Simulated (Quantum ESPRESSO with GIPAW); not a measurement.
# Reading a static ²⁹Si powder pattern: Si₂N₂O

Si₂N₂O, orthorhombic, space group Cmc2₁ (No. 36). GIPAW with PBEsol, as programmed for Quantum ESPRESSO, gave the shielding tensors, after the atoms had been relaxed in the given cell. Shifts (zero: tetramethylsilane) follow from the shieldings by a line fitted to 5 measured values of other solids, which scatter about it by 4.5 ppm. The plot shows what the Si site would give in a powder that doesn't spin, from the shielding tensor alone; couplings to other nuclei are left out, and 0.53 ppm of broadening is added. The tensor is scaled by the slope of the line, as the shift is.

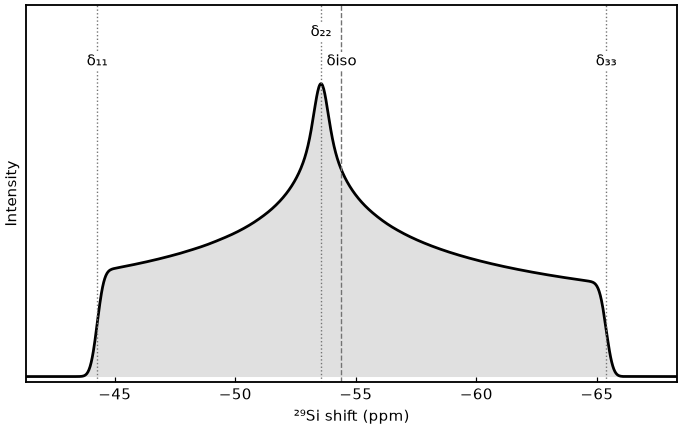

Each Si atom has one O and three N at 1.63 to 1.73 Å. The pattern's two ends give δ₁₁ = −44.3 ppm and δ₃₃ = −65.4 ppm, its peak δ₂₂ = −53.6 ppm. The span is 21.1 ppm; the mean of the three, −54.4 ppm, is where the line stands under fast magic-angle spinning.

Unless a measurement is named, the values are calculated.

Wall times in the study that this comes from, which may hold more runs than are used here (PBEsol, Si2N2O, 10 atoms, k-mesh 4×4×4, cutoff 55 Ry), all on 4 MPI ranks of Arm Neoverse V1, shared host:

| program | run | wall time |
| --- | --- | --- |
| Quantum ESPRESSO's pw.x | SCF | 73 s |
| Quantum ESPRESSO's gipaw.x | NMR shieldings | 7 min |

Each time is that of one step. Some steps read the files of earlier runs, which need not all be listed here.

[This study's Quantum ESPRESSO runs used a patched development version (8.0dev).]
